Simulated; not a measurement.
Single-point calculation of Pt

The run: single-point calculation of Pt (slab, 3 atoms in the cell). Method and program: DFT PBEsol, scalar-relativistic, plane waves, PAW, PAW set soft_1, no spin polarisation.

The structure derives from an entry of the Crystallography Open Database.

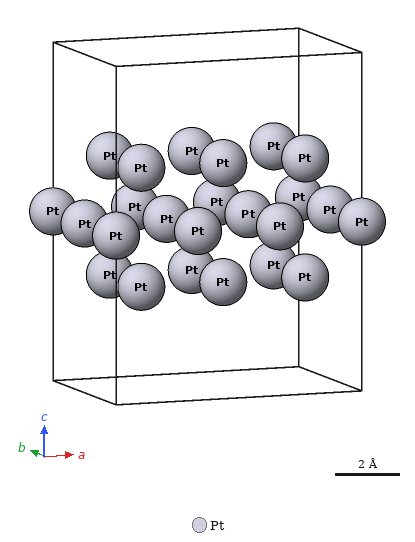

Figure 1. The input geometry (spheres-only view of the 3 × 2 repeat of the cell, with the vacuum cut short, seen slightly off an axis). An atom can appear more than once, as a periodic image.

Input file
```yaml
crystal:
  lattice:
    - [2.7704032196, 0.0, 0.0]
    - [0.0, 2.7704032196, 0.0]
    - [0.0, 0.0, 19.2978325186]
  atoms:
    - { symbol: Pt, position: [0.5, 0.5, 0.2072771642] }
    - { symbol: Pt, position: [0.0, 0.0, 0.305706544] }
    - { symbol: Pt, position: [0.5, 0.5, 0.4040781529] }
basis:
  ecutwfc: 420
kpoints:
  mp_grid: { grid: [10, 10, 1] }
hamiltonian:
  xc: pbesol
  pseudopotentials: { kind: paw, paw: { folder: soft_1 } }
scf:
  occupations: { method: gaussian, width: 0.1 }
output:
  forces: true
  eigenvalues: true
efield:
  axis: 3
  dipole_correction: true
  ramp_width: 0.04
```

Run on 1 thread of Arm Neoverse V2, 24 GiB of memory available, shared host.

Launch command:
```bash
dft run input.yaml --threads 1 --pin off --max-ram 3072MiB --backend cpu --events-out ev --progress --plain --runs-dir out
```

The program's output
```
Warning: [file] the record states the generating functional pbe (its physics header spells it `PBE`), which answers neither for hamiltonian.xc's functional nor for the pbesol family's — results may be inconsistent (PPs are generated against a specific XC)
Engine: dft, aarch64-unknown-linux-gnu
Pseudopotentials: kind: paw
Pseudopotential: Pt, paw, valence charge 18, recommended cutoff 420 eV (normal), [file]
Functional definition: PBEsol
  exchange = pbesol_x
  correlation = pbesol_c
Crystal: 3 atoms, lattice volume = 148.113 Å³
Basis set: ecut = 420 eV, 2957 PW (Γ), exchange–correlation on 40×40×270 points (8 copies of the dense FFT grid, shifted against one another)
Bands: 33, of which v1, the nominal top of the filled ones, is band 27 counted from 1 (26 counted from 0)
Symmetry: 8 space group operations
Space group: P4mm (ITA 99), of the structure as read, at distance tolerance 5.3e-5 Å
k-points: 21 of 100
Non-local potential: Pt, projectors of the file, l = 0: 3, l = 1: 2, l = 2: 2, l = 3: 1
PAW form: soft (Blöchl's): semilocal exchange-correlation on the pseudo side does not see the compensation charge
PAW frozen core: Pt, regenerated for the run's functional, and the local potential with it (the file was generated under x = pbe(κ = 0.804, μ = 0.2195149727645171), c = pbe(β = 0.06672455060314922))
PAW one-centre angular grid: Pt, 590 points (default); XC on 64 Gauss nodes
Initial density: superposition of atomic densities (neutral atoms: chi_scale 0, normalization atom)
Initial wavefunctions: pseudopotential atomic-orbital guess
Functional: x = pbesol(κ = 0.804, μ = 0.12345679012345678), c = pbesol(β = 0.046)
SCF iter   1: F=—  HF=-37155.256706 eV  |F-HF|=—  |Δ(HF+E_count)|=         —  Δρ=5.46e-2  dr2=4.93e0  ethr=3.10e-3  p=-0.000 e·Å  D=-1.05e-6 V/Å  ΔV_dip=0.00 eV  dr2_dipole=4.65e-6  V_vac-E_F(+/−)=4.74/4.74 eV  ⟨swp⟩=8.0  Hψ=3250  notcnv=0
efield: sawtooth ramp at fractional position 0.7857 (placed from the atoms, in the widest stretch of the axis that holds none; the zero of the levels goes with the place), width 0.0400; the density the first Hamiltonian is built on has a dipole p = -0.000 e·Å; the dipole correction subtracts the counter field D = -1.05e-6 V/Å, which shifts the + side's vacuum level by +0.00 eV against the − side's; the planar-averaged density in the ramp window peaks in size at 2.8e-6 e/Å³
preconditioner: auto → LDOS  [metal: Δε(μ)=0.009 eV  Ē_g=7.226 eV  σ=0.100 eV  W_gap=0.05  n_scr=26 (ndim 8)  ℏωp=16.7 eV  f_vac=0.620  D(μ)=5.29/eV (n_scr^D=42)  β→1.0]
SCF iter   2: F=—  HF=-37154.989640 eV  |F-HF|=—  |Δ(HF+E_count)|=   2.67e-1  Δρ=4.49e-2  dr2=3.06e0  ethr=3.10e-3  p=-0.001 e·Å  D=-9.36e-4 V/Å  ΔV_dip=0.02 eV  dr2_dipole=1.85e-5  V_vac-E_F(+/−)=6.20/6.18 eV  ⟨swp⟩=3.0  Hψ=1898  notcnv=0  defer=18
SCF iter   3: F=—  HF=-37154.046686 eV  |F-HF|=—  |Δ(HF+E_count)|=   9.43e-1  Δρ=8.78e-3  dr2=1.56e-1  ethr=3.10e-3  p=0.000 e·Å  D=1.69e-4 V/Å  ΔV_dip=-0.00 eV  dr2_dipole=1.18e-5  V_vac-E_F(+/−)=5.87/5.88 eV  ⟨swp⟩=2.5  Hψ=1478  notcnv=0  defer=19
SCF iter   4: F=—  HF=-37154.020705 eV  |F-HF|=—  |Δ(HF+E_count)|=   2.60e-2  Δρ=3.59e-3  dr2=1.16e-1  ethr=2.89e-4  p=0.000 e·Å  D=2.75e-4 V/Å  ΔV_dip=-0.01 eV  dr2_dipole=1.36e-5  V_vac-E_F(+/−)=5.66/5.66 eV  ⟨swp⟩=3.3  Hψ=1483  notcnv=0  defer=19
SCF iter   5: F=—  HF=-37154.012854 eV  |F-HF|=—  |Δ(HF+E_count)|=   7.85e-3  Δρ=2.39e-3  dr2=2.92e-2  ethr=2.15e-4  p=-0.000 e·Å  D=-1.89e-4 V/Å  ΔV_dip=0.00 eV  dr2_dipole=6.63e-10  V_vac-E_F(+/−)=5.78/5.77 eV  ⟨swp⟩=1.1  Hψ=689  notcnv=0  defer=19
SCF iter   6: F=—  HF=-37154.011990 eV  |F-HF|=—  |Δ(HF+E_count)|=   8.64e-4  Δρ=8.53e-4  dr2=2.35e-3  ethr=5.41e-5  p=0.001 e·Å  D=9.75e-4 V/Å  ΔV_dip=-0.02 eV  dr2_dipole=4.98e-5  V_vac-E_F(+/−)=5.80/5.82 eV  ⟨swp⟩=2.0  Hψ=904  notcnv=0  defer=19
SCF iter   7: F=—  HF=-37154.011653 eV  |F-HF|=—  |Δ(HF+E_count)|=   3.38e-4  Δρ=2.77e-4  dr2=2.35e-4  ethr=4.36e-6  p=-0.001 e·Å  D=-9.09e-4 V/Å  ΔV_dip=0.02 eV  dr2_dipole=4.91e-5  V_vac-E_F(+/−)=5.80/5.78 eV  ⟨swp⟩=2.2  Hψ=1048  notcnv=0  defer=19
SCF iter   8: F=—  HF=-37154.011629 eV  |F-HF|=—  |Δ(HF+E_count)|=   2.32e-5  Δρ=1.07e-4  dr2=4.49e-5  ethr=4.36e-7  p=0.000 e·Å  D=1.69e-4 V/Å  ΔV_dip=-0.00 eV  dr2_dipole=1.03e-6  V_vac-E_F(+/−)=5.78/5.79 eV  ⟨swp⟩=3.5  Hψ=1521  notcnv=0  defer=19
SCF iter   9: F=—  HF=-37154.011648 eV  |F-HF|=—  |Δ(HF+E_count)|=   1.92e-5  Δρ=3.32e-5  dr2=4.92e-6  ethr=8.31e-8  p=0.000 e·Å  D=1.42e-5 V/Å  ΔV_dip=-0.00 eV  dr2_dipole=1.46e-13  V_vac-E_F(+/−)=5.79/5.79 eV  ⟨swp⟩=2.1  Hψ=863  notcnv=0  defer=19
SCF iter  10: F=—  HF=-37154.011649 eV  |F-HF|=—  |Δ(HF+E_count)|=   4.50e-7  Δρ=7.21e-6  dr2=1.32e-7  ethr=9.11e-9  p=0.000 e·Å  D=5.55e-7 V/Å  ΔV_dip=-0.00 eV  dr2_dipole=2.60e-8  V_vac-E_F(+/−)=5.79/5.79 eV  ⟨swp⟩=2.0  Hψ=1011  notcnv=0  defer=19
SCF iter  11: F=-37154.011649 eV  HF=-37154.011649 eV  |F-HF|=7.79e-10  |Δ(HF+E_count)|=   2.20e-8  Δρ=2.44e-6  dr2=1.84e-8  ethr=1.85e-10  p=0.000 e·Å  D=5.36e-6 V/Å  ΔV_dip=-0.00 eV  dr2_dipole=3.97e-9  V_vac-E_F(+/−)=5.79/5.79 eV  ⟨swp⟩=12.3  Hψ=3250  notcnv=0
SCF 1 converged in 11 iterations: F = -37154.011649 eV  dr2 = 1.84e-8
  greatest PAW one-centre occupation: 1.000 electrons in one spin orbital (limit 2), on the Pt atom at site 1 (counted from 0), in its partial waves of l = 0
```

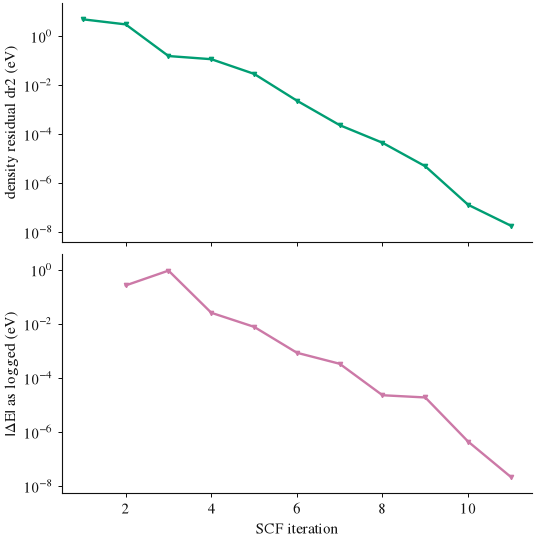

Figure 2. Convergence of the self-consistent field: density residual dr2 and size of the energy change against the SCF iteration. The residual falls at every step.

```
SCF converged after 11 iterations
Free energy (F): -37154.011649 eV
Harris-Foulkes:  -37154.011649 eV  (|F-HF|=7.79e-10)
Internal energy: -37153.984466 eV  (E = F + TS)
E sigma→0 (E₀):  -37153.998057 eV
Entropy (-TS):   -0.027183 eV (-9.061 meV/atom)
Fermi energy:    3.058605 eV
Dipole field:    D = 0.000104 V/Å  (p = 0.000085 e·Å, saw-weighted, corrected)
Work function:   Φ+ = 5.7896 eV   Φ− = 5.7917 eV
Levels:          The Fermi level and band energies are counted from a zero that moves with the ramp; work functions are not
--- Per-component energies (eV) ---
  E_band       = -1465.284688
  E_kinetic    = 1787.946225
  E_local      = -60647.878013  (includes V_loc(G=0)·N_el)
  E_nonlocal   = 622.308031
  E_hartree    = 29270.599407
  E_xc         = -689.640578
  E_vxc        = -808.091301  (∫ρ·V_xc dr)
  E_paw        = -28037.975818  (= ΣΔE_a)
  E_vpaw       = -960.774937  (= ΣTr[D̂ρ^β])
  E_aug_tail   = 0.003419  (compensation charges beyond the density's cutoff)
  E_efield     = 0.000000  (sawtooth field / dipole correction)
  E_vefield    = -0.000001  (∫n·V_field dr)
  E_ewald      = 20539.791768
  E_core_change = 0.861094  (= ΣΔE_core)
  E_smearing   = -0.027183  (= −TS)
  E_closure    = -0.000000  (closes the sum)
  Σ components = -37154.011649   (vs F -37154.011649, Δ=0.00e0)
--- Forces (eV/Å), atoms counted from 1 ---
  atom   1  Pt    -0.00000000     0.00000000    -0.00898028
  atom   2  Pt     0.00000000     0.00000000    -0.00858796
  atom   3  Pt    -0.00000000     0.00000000     0.01756438
  max |Σ_I F_I| component: 3.86e-6 eV/Å
--- Band table (eV; the first three rows and the last of 21) ---
  k-point 0: bands = ["-95.7381", "-95.0393", "-95.0377", "-49.9693", "-49.6961", "-49.6961", "-49.0994", "-49.0994", "-49.0885", "-49.0885", "-49.0057", "-48.9661", "-6.2852", "-3.6662", "-3.5913", "-3.3066", "-1.8864", "-0.8958", "-0.2694", "-0.2694", "0.6980", "1.3054", "1.6370", "1.6719", "1.6719", "2.6799", "2.7639", "3.1692", "3.2133", "3.2133", "5.0729", "8.6184", "9.1291"]
  k-point 1: bands = ["-95.7370", "-95.0383", "-95.0367", "-49.9667", "-49.7233", "-49.6932", "-49.1214", "-49.1146", "-49.0974", "-49.0876", "-48.9992", "-48.9667", "-6.0362", "-3.4788", "-3.4156", "-3.1227", "-1.7799", "-0.7704", "-0.4269", "-0.2384", "0.8428", "1.0515", "1.1465", "1.4495", "1.9834", "2.4216", "2.5602", "3.0294", "3.3168", "3.3804", "5.9486", "8.8097", "9.3618"]
  k-point 2: bands = ["-95.7341", "-95.0355", "-95.0339", "-49.9608", "-49.7927", "-49.6854", "-49.1817", "-49.1765", "-49.0923", "-49.0851", "-48.9846", "-48.9693", "-5.3704", "-3.2317", "-3.1227", "-2.4595", "-1.2442", "-0.5747", "-0.4497", "-0.1828", "0.4808", "0.5720", "0.7310", "1.5814", "1.9322", "2.0280", "2.0824", "2.8837", "3.3442", "4.3783", "7.3766", "9.3717", "10.0507"]
  k-point 20: bands = ["-95.7152", "-95.0171", "-95.0156", "-49.9371", "-49.9371", "-49.8872", "-49.3270", "-49.3270", "-49.3032", "-49.3032", "-48.9584", "-48.9551", "-3.5997", "-3.1298", "-2.9991", "-2.9991", "-1.9717", "-0.6476", "-0.6476", "1.7874", "2.2747", "2.2747", "2.4299", "2.8957", "3.4227", "3.9633", "3.9667", "6.6418", "6.6418", "10.5644", "10.5644", "10.9189", "10.9769"]
```

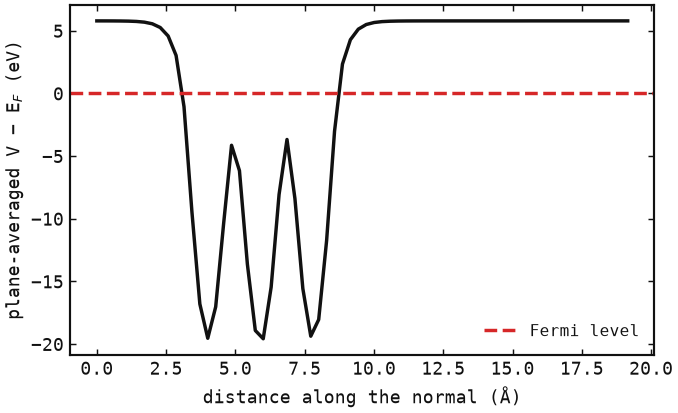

Figure 3. Plane average of the electrostatic potential energy of an electron across the cell, from the Fermi level. The vacuum level lies 5.79 eV above the Fermi level.

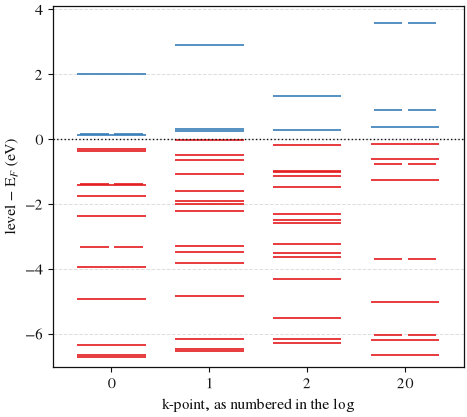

Figure 4. Kohn–Sham levels near the Fermi level (dotted) at the few k-points that the log prints; levels within 0.02 eV of each other stand side by side. The system is metallic on the full mesh.

Results in brief

- outcome: converged
- electrons treated: 54
- free energy: −37154.0116 eV
- work function, top face: 5.79 eV
- work function, bottom face: 5.79 eV
- Fermi energy: 3.059 eV
- gap on the k-point mesh: none (metallic)
- work function (upper face): 5.79 eV
- largest force (length of the vector): 0.018 eV/Å
- wall time: 8.8 s
- peak memory: 0.34 GiB

Remarks

Warnings of the run: the PAW datasets were made with another functional. Spin–orbit coupling is left out, which matters for Pt.
